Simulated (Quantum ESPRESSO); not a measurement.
Geometry relaxation of CO (part 1 of 2)

System: CO (2 atoms in the cell).
Method: Kohn-Sham DFT of a periodic cell, LDA, JTH 2.0 LDA, no spin polarisation (Quantum ESPRESSO 7.5).

The structure derives from an entry of the Crystallography Open Database.

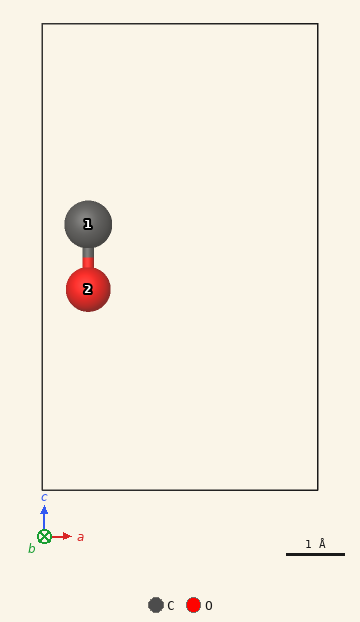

Figure 1. The input geometry (ball-and-stick view of the cell of the calculation, with the vacuum cut short, along the b axis; atoms are numbered from 1 in the order of the input). An atom can appear more than once, as a periodic image.

### Input
```
&CONTROL
  calculation = 'relax'
  prefix = 'pwscf'
  outdir = './tmp'
  pseudo_dir = './pseudo'
  tprnfor = .true.
  disk_io = 'low'
  nstep = 30
  forc_conv_thr = 0.002
  etot_conv_thr = 0.0001
  tefield = .true.
  dipfield = .true.
  max_seconds = 531
/
&SYSTEM
  ibrav = 0
  celldm(1) = 8
  nat = 2
  ntyp = 2
  ecutwfc = 45
  ecutrho = 270
  nbnd = 10
  occupations = 'smearing'
  smearing = 'fd'
  degauss = 0.01469973
  edir = 3
  emaxpos = 0.1607
  eopreg = 0.0422
  eamp = 0
/
&ELECTRONS
  conv_thr = 4d-08
  electron_maxstep = 150
  mixing_beta = 0.3
  mixing_mode = 'local-TF'
  tqr = .true.
/
&IONS
  upscale = 10
  ion_dynamics = 'bfgs'
/
ATOMIC_SPECIES
C     12.0110 C.LDA_PW-JTH.UPF
O     15.9990 O.LDA_PW-JTH.UPF
CELL_PARAMETERS alat
  1.3081103440873  -0.0000000000000   0.0000000000000
 -0.6540551720555   1.1328567889423  -0.0000000000000
  0.0000000000000   0.0000000000000   5.5915995342577
ATOMIC_POSITIONS crystal
C      0.1666679700    0.3333348600    0.7057228800
O      0.1666642700    0.3333361200    0.6579364500
K_POINTS automatic
4 4 1 0 0 0
```

Hardware: 4 threads of Arm Neoverse V1, 24 GiB of memory available, shared host.

Launch command:
```bash
OMP_NUM_THREADS=1 mpirun -n 4 pw.x -in pw.in > pw.out
```

### The program's output
```
This program is part of the open-source Quantum ESPRESSO suite
     for quantum simulation of materials; please cite
         "P. Giannozzi et al., J. Phys.:Condens. Matter 21 395502 (2009);
         "P. Giannozzi et al., J. Phys.:Condens. Matter 29 465901 (2017);
         "P. Giannozzi et al., J. Chem. Phys. 152 154105 (2020);
          URL
     in publications or presentations arising from this work. More details at

     Presently no symmetry can be used with electric field

     file C.LDA_PW-JTH.UPF: wavefunction(s)  0S 2P 0P renormalized
     file O.LDA_PW-JTH.UPF: wavefunction(s)  0S 2P 0P renormalized
     Message from routine find_sym:
     Not a group! Trying with lower acceptance parameter...
     Message from routine find_sym:
     Symmetry operations form a group

     Subspace diagonalization in iterative solution of the eigenvalue problem:
     a serial algorithm will be used

     --------------------
     sticks:   dense  smooth     PW     G-vecs:    dense   smooth      PW
     Min         513     342    101                79523    43264    6971
     Max         514     343    103                79540    43275    6972
     Sum        2053    1369    409               318113   173075   27885

     Using Slab Decomposition

     bravais-lattice index     =            0
     lattice parameter (alat)  =       8.0000  a.u.
     unit-cell volume          =    4242.5348 (a.u.)^3
     number of atoms/cell      =            2
     number of atomic types    =            2
     number of electrons       =        10.00
     number of Kohn-Sham states=           10
     kinetic-energy cutoff     =      45.0000  Ry
     charge density cutoff     =     270.0000  Ry
     scf convergence threshold =      4.0E-08
     mixing beta               =       0.3000
     number of iterations used =            8  local-TF  mixing
     energy convergence thresh.=      1.0E-04
     force convergence thresh. =      2.0E-03
     Exchange-correlation= SLA PW NOGX NOGC
                           (   1   4   0   0   0   0   0)
     nstep                     =           30

     celldm(1)=   8.000000  celldm(2)=   0.000000  celldm(3)=   0.000000
     celldm(4)=   0.000000  celldm(5)=   0.000000  celldm(6)=   0.000000

     crystal axes: (cart. coord. in units of alat)
               a(1) = (   1.308110  -0.000000   0.000000 )
               a(2) = (  -0.654055   1.132857  -0.000000 )
               a(3) = (   0.000000   0.000000   5.591600 )

     reciprocal axes: (cart. coord. in units 2 pi/alat)
               b(1) = (  0.764462  0.441362 -0.000000 )
               b(2) = (  0.000000  0.882724 -0.000000 )
               b(3) = (  0.000000  0.000000  0.178840 )

     PseudoPot. # 1 for C  read from file:
     C.LDA_PW-JTH.UPF
     Pseudo is Projector augmented-wave + core cor, Zval =  4.0
     Generated using ATOMPAW code
     Shape of augmentation charge: SINC**2
     Using radial grid of  920 points,  4 beta functions with:
                l(1) =   0
                l(2) =   0
                l(3) =   1
                l(4) =   1
     Q(r) pseudized with 0 coefficients

     PseudoPot. # 2 for O  read from file:
     O.LDA_PW-JTH.UPF
     Pseudo is Projector augmented-wave + core cor, Zval =  6.0
     Generated using ATOMPAW code
     Shape of augmentation charge: SINC**2
     Using radial grid of  943 points,  4 beta functions with:
                l(1) =   0
                l(2) =   0
                l(3) =   1
                l(4) =   1
     Q(r) pseudized with 0 coefficients

     atomic species   valence    mass     pseudopotential
     C                 4.00    12.01100     C ( 1.00)
     O                 6.00    15.99900     O ( 1.00)

     No symmetry found

   Cartesian axes

     site n.     atom                  positions (alat units)
         1        C      tau(   1) = (   0.0000007   0.3776207   3.9461197  )
         2        O      tau(   2) = (  -0.0000050   0.3776221   3.6789171  )

     number of k points=    10  Fermi-Dirac smearing, width (Ry)=  0.0147
                       cart. coord. in units 2pi/alat
        k(    1) = (   0.0000000   0.0000000   0.0000000), wk =   0.1250000
        k(    2) = (   0.0000000   0.2206810   0.0000000), wk =   0.2500000
        k(    3) = (   0.0000000  -0.4413621   0.0000000), wk =   0.1250000
        k(    4) = (   0.1911154   0.1103405   0.0000000), wk =   0.2500000
        k(    5) = (   0.1911154   0.3310215   0.0000000), wk =   0.2500000
        k(    6) = (   0.1911154  -0.3310215   0.0000000), wk =   0.2500000
        k(    7) = (   0.1911154  -0.1103405   0.0000000), wk =   0.2500000
        k(    8) = (  -0.3822308  -0.2206810   0.0000000), wk =   0.1250000
        k(    9) = (  -0.3822308  -0.0000000   0.0000000), wk =   0.2500000
        k(   10) = (  -0.3822308  -0.6620431   0.0000000), wk =   0.1250000

     Dense  grid:   318113 G-vectors     FFT dimensions: (  60,  60, 240)

     Smooth grid:   173075 G-vectors     FFT dimensions: (  45,  45, 192)
     Real space treatment of Q(r)

     Check: negative core charge=   -0.000006

     Initializing real-space augmentation for DENSE grid
     Message from routine real_space_q:
     integrated real space q too different from target q
     Largest difference:   0.000729 for atom type # 2

     Initial potential from superposition of free atoms

     starting charge      10.0000, renormalised to      10.0000

     negative rho (up, down):  1.117E-03 0.000E+00

     Adding external electric field

     Computed dipole along edir(3) :
        Dipole                0.0000 Ry au,          0.0001 Debye
        Dipole field          0.0000 Ry au,

        Potential amp.       -0.0000 Ry
        Total length         42.8451 bohr

     Starting wfcs are   16 randomized atomic wfcs
     Checking if some PAW data can be deallocated...

     Self-consistent Calculation

     iteration #  1     ecut=    45.00 Ry     beta= 0.30
     Davidson diagonalization with overlap
     ethr =  1.00E-02,  avg # of iterations =  8.0

     negative rho (up, down):  5.050E-04 0.000E+00

     Adding external electric field

     Computed dipole along edir(3) :
        Dipole               -0.0003 Ry au,         -0.0007 Debye
        Dipole field         -0.0000 Ry au,

        Potential amp.        0.0001 Ry
        Total length         42.8451 bohr

     total energy              =     -58.41628938 Ry
     estimated scf accuracy    <       0.19851187 Ry

     iteration #  2     ecut=    45.00 Ry     beta= 0.30
     Davidson diagonalization with overlap
     ethr =  1.99E-03,  avg # of iterations =  1.0

     negative rho (up, down):  2.022E-04 0.000E+00

     Adding external electric field

     Computed dipole along edir(3) :
        Dipole               -0.0009 Ry au,         -0.0022 Debye
        Dipole field         -0.0000 Ry au,

        Potential amp.        0.0002 Ry
        Total length         42.8451 bohr

     total energy              =     -58.39498716 Ry
     estimated scf accuracy    <       0.08080101 Ry

     iteration #  3     ecut=    45.00 Ry     beta= 0.30
     Davidson diagonalization with overlap
     ethr =  8.08E-04,  avg # of iterations =  1.6

     negative rho (up, down):  4.010E-05 0.000E+00

     Adding external electric field

     Computed dipole along edir(3) :
        Dipole               -0.0025 Ry au,         -0.0064 Debye
        Dipole field         -0.0000 Ry au,

        Potential amp.        0.0006 Ry
        Total length         42.8451 bohr

     total energy              =     -58.39232653 Ry
     estimated scf accuracy    <       0.01857524 Ry

     iteration #  4     ecut=    45.00 Ry     beta= 0.30
     Davidson diagonalization with overlap
     ethr =  1.86E-04,  avg # of iterations =  4.5

     negative rho (up, down):  2.051E-05 0.000E+00

     Adding external electric field

     Computed dipole along edir(3) :
        Dipole               -0.0045 Ry au,         -0.0115 Debye
        Dipole field         -0.0000 Ry au,

        Potential amp.        0.0011 Ry
        Total length         42.8451 bohr

     total energy              =     -58.39391205 Ry
     estimated scf accuracy    <       0.00153579 Ry

     iteration #  5     ecut=    45.00 Ry     beta= 0.30
     Davidson diagonalization with overlap
     ethr =  1.54E-05,  avg # of iterations =  9.1

     negative rho (up, down):  2.720E-05 0.000E+00

     Adding external electric field

     Computed dipole along edir(3) :
        Dipole               -0.0115 Ry au,         -0.0292 Debye
        Dipole field         -0.0000 Ry au,

        Potential amp.        0.0029 Ry
        Total length         42.8451 bohr

     total energy              =     -58.39410353 Ry
     estimated scf accuracy    <       0.00079515 Ry

     iteration #  6     ecut=    45.00 Ry     beta= 0.30
     Davidson diagonalization with overlap
     ethr =  7.95E-06,  avg # of iterations =  5.0

     negative rho (up, down):  3.934E-05 0.000E+00

     Adding external electric field

     Computed dipole along edir(3) :
        Dipole               -0.0144 Ry au,         -0.0366 Debye
        Dipole field         -0.0000 Ry au,

        Potential amp.        0.0037 Ry
        Total length         42.8451 bohr

     total energy              =     -58.39412375 Ry
     estimated scf accuracy    <       0.00024009 Ry

     iteration #  7     ecut=    45.00 Ry     beta= 0.30
     Davidson diagonalization with overlap
     ethr =  2.40E-06,  avg # of iterations =  2.5

     negative rho (up, down):  7.557E-04 0.000E+00

     Adding external electric field

     Computed dipole along edir(3) :
        Dipole               -0.0300 Ry au,         -0.0763 Debye
        Dipole field         -0.0001 Ry au,

        Potential amp.        0.0076 Ry
        Total length         42.8451 bohr

     total energy              =     -58.39404473 Ry
     estimated scf accuracy    <       0.00019331 Ry

     iteration #  8     ecut=    45.00 Ry     beta= 0.30
     Davidson diagonalization with overlap
     ethr =  1.93E-06,  avg # of iterations =  5.9

     negative rho (up, down):  9.283E-04 0.000E+00

     Adding external electric field

     Computed dipole along edir(3) :
        Dipole               -0.0371 Ry au,         -0.0943 Debye
        Dipole field         -0.0001 Ry au,

        Potential amp.        0.0094 Ry
        Total length         42.8451 bohr

     total energy              =     -58.39404262 Ry
     estimated scf accuracy    <       0.00008906 Ry

     iteration #  9     ecut=    45.00 Ry     beta= 0.30
     Davidson diagonalization with overlap
     ethr =  8.91E-07,  avg # of iterations =  1.0

     negative rho (up, down):  2.993E-03 0.000E+00

     Adding external electric field

     Computed dipole along edir(3) :
        Dipole               -0.0673 Ry au,         -0.1710 Debye
        Dipole field         -0.0002 Ry au,

        Potential amp.        0.0171 Ry
        Total length         42.8451 bohr

     total energy              =     -58.39402602 Ry
     estimated scf accuracy    <       0.00006598 Ry

     iteration # 10     ecut=    45.00 Ry     beta= 0.30
     Davidson diagonalization with overlap
     ethr =  6.60E-07,  avg # of iterations =  5.5

     negative rho (up, down):  2.270E-03 0.000E+00

     Adding external electric field

     Computed dipole along edir(3) :
        Dipole               -0.0812 Ry au,         -0.2063 Debye
        Dipole field         -0.0002 Ry au,

        Potential amp.        0.0206 Ry
        Total length         42.8451 bohr

     total energy              =     -58.39402847 Ry
     estimated scf accuracy    <       0.00001376 Ry

     iteration # 11     ecut=    45.00 Ry     beta= 0.30
     Davidson diagonalization with overlap
     ethr =  1.38E-07,  avg # of iterations =  2.0

     negative rho (up, down):  1.796E-03 0.000E+00

     Adding external electric field

     Computed dipole along edir(3) :
        Dipole               -0.0825 Ry au,         -0.2097 Debye
        Dipole field         -0.0002 Ry au,

        Potential amp.        0.0209 Ry
        Total length         42.8451 bohr

     total energy              =     -58.39402288 Ry
     estimated scf accuracy    <       0.00001395 Ry

     iteration # 12     ecut=    45.00 Ry     beta= 0.30
     Davidson diagonalization with overlap
     ethr =  1.38E-07,  avg # of iterations =  2.0

     negative rho (up, down):  1.664E-03 0.000E+00

     Adding external electric field

     Computed dipole along edir(3) :
        Dipole               -0.0822 Ry au,         -0.2090 Debye
        Dipole field         -0.0002 Ry au,

        Potential amp.        0.0209 Ry
        Total length         42.8451 bohr

     total energy              =     -58.39402551 Ry
     estimated scf accuracy    <       0.00000213 Ry

     iteration # 13     ecut=    45.00 Ry     beta= 0.30
     Davidson diagonalization with overlap
     ethr =  2.13E-08,  avg # of iterations =  2.0

     negative rho (up, down):  1.555E-03 0.000E+00

     Adding external electric field

     Computed dipole along edir(3) :
        Dipole               -0.0805 Ry au,         -0.2045 Debye
        Dipole field         -0.0002 Ry au,

        Potential amp.        0.0204 Ry
        Total length         42.8451 bohr

     total energy              =     -58.39402500 Ry
     estimated scf accuracy    <       0.00000161 Ry

     iteration # 14     ecut=    45.00 Ry     beta= 0.30
     Davidson diagonalization with overlap
     ethr =  1.61E-08,  avg # of iterations =  2.0

     negative rho (up, down):  1.598E-03 0.000E+00

     Adding external electric field

     Computed dipole along edir(3) :
        Dipole               -0.0797 Ry au,         -0.2027 Debye
        Dipole field         -0.0002 Ry au,

        Potential amp.        0.0202 Ry
        Total length         42.8451 bohr

     total energy              =     -58.39402501 Ry
     estimated scf accuracy    <       0.00000042 Ry

     iteration # 15     ecut=    45.00 Ry     beta= 0.30
     Davidson diagonalization with overlap
     ethr =  4.16E-09,  avg # of iterations =  1.0

     negative rho (up, down):  1.720E-03 0.000E+00

     Adding external electric field

     Computed dipole along edir(3) :
        Dipole               -0.0737 Ry au,         -0.1874 Debye
        Dipole field         -0.0002 Ry au,

        Potential amp.        0.0187 Ry
        Total length         42.8451 bohr

     total energy              =     -58.39402480 Ry
     estimated scf accuracy    <       0.00000032 Ry

     iteration # 16     ecut=    45.00 Ry     beta= 0.30
     Davidson diagonalization with overlap
     ethr =  3.17E-09,  avg # of iterations =  2.0

     negative rho (up, down):  1.702E-03 0.000E+00

     Adding external electric field

     Computed dipole along edir(3) :
        Dipole               -0.0730 Ry au,         -0.1856 Debye
        Dipole field         -0.0002 Ry au,

        Potential amp.        0.0185 Ry
        Total length         42.8451 bohr

     End of self-consistent calculation

          k = 0.0000 0.0000 0.0000 ( 21599 PWs)   bands (ev):

   -29.2290 -13.9731 -11.9394 -11.9394  -8.9436  -2.0090  -2.0090  -0.5942
    -0.1764  -0.1080

          k = 0.0000 0.2207 0.0000 ( 21583 PWs)   bands (ev):

   -29.2289 -13.9721 -11.9486 -11.9416  -8.9249  -2.1374  -2.0306  -0.1881
     0.2361   0.3136

          k = 0.0000-0.4414 0.0000 ( 21632 PWs)   bands (ev):

   -29.2288 -13.9711 -11.9578 -11.9439  -8.9062  -2.2449  -2.0517   0.8070
     1.0992   1.5081

          k = 0.1911 0.1103 0.0000 ( 21583 PWs)   bands (ev):

   -29.2289 -13.9721 -11.9486 -11.9417  -8.9249  -2.1374  -2.0306  -0.1881
     0.2361   0.3136

          k = 0.1911 0.3310 0.0000 ( 21645 PWs)   bands (ev):

   -29.2288 -13.9711 -11.9543 -11.9474  -8.9062  -2.2000  -2.1008   0.5660
     1.0384   1.1275

          k = 0.1911-0.3310 0.0000 ( 21645 PWs)   bands (ev):

   -29.2288 -13.9711 -11.9544 -11.9474  -8.9062  -2.2000  -2.1008   0.5660
     1.0384   1.1275

          k = 0.1911-0.1103 0.0000 ( 21583 PWs)   bands (ev):

   -29.2289 -13.9721 -11.9487 -11.9416  -8.9249  -2.1374  -2.0306  -0.1881
     0.2361   0.3136

          k =-0.3822-0.2207 0.0000 ( 21632 PWs)   bands (ev):

   -29.2288 -13.9711 -11.9578 -11.9439  -8.9062  -2.2449  -2.0517   0.8070
     1.0993   1.5065

          k =-0.3822-0.0000 0.0000 ( 21645 PWs)   bands (ev):

   -29.2288 -13.9711 -11.9544 -11.9474  -8.9062  -2.2000  -2.1008   0.5660
     1.0384   1.1275

          k =-0.3822-0.6620 0.0000 ( 21632 PWs)   bands (ev):

   -29.2288 -13.9711 -11.9578 -11.9439  -8.9062  -2.2449  -2.0517   0.8070
     1.0992   1.5073

     the Fermi energy is    -5.5920 ev

!    total energy              =     -58.39402478 Ry
     total all-electron energy =       -58.394025 Ry
     estimated scf accuracy    <       0.00000002 Ry
     smearing contrib. (-TS)   =      -0.00000006 Ry
     internal energy E=F+TS    =     -58.39402472 Ry

     The total energy is F=E-TS. E is the sum of the following terms:
     one-electron contribution =    -129.53720927 Ry
     hartree contribution      =      66.11653997 Ry
     xc contribution           =     -10.89001494 Ry
     ewald contribution        =      30.87282021 Ry
     electric field correction =       0.00001580 Ry
     one-center paw contrib.   =     -14.95617650 Ry

     convergence has been achieved in  16 iterations

     negative rho (up, down):  1.702E-03 0.000E+00

     Forces acting on atoms (cartesian axes, Ry/au):

     atom    1 type  1   force =    -0.00000587   -0.00000341   -0.00430102
     atom    2 type  2   force =     0.00000587    0.00000341    0.00430102

     Total force =     0.006083     Total SCF correction =     0.000178

     BFGS Geometry Optimization
     Energy error            =      3.7E-05 Ry
     Gradient error          =      4.3E-03 Ry/Bohr

     number of scf cycles    =   1
     number of bfgs steps    =   0

     energy             new  =     -58.3940247840 Ry

     new trust radius        =       0.0043010256 bohr
     new conv_thr            =       0.0000000400 Ry

ATOMIC_POSITIONS (crystal)
C                0.1666672211        0.3333344841        0.7056267309
O                0.1666650189        0.3333364959        0.6580325991

     NEW-OLD atomic charge density approx. for the potential

     Check: negative core charge=   -0.000006

     negative rho (up, down):  1.691E-03 0.000E+00

     Adding external electric field
```

Run time: the LDA relaxation behind this (2 atoms in its input) took 39 s (wall time) on 4 MPI ranks of Arm Neoverse V1. The machine was shared, so the time is rough.
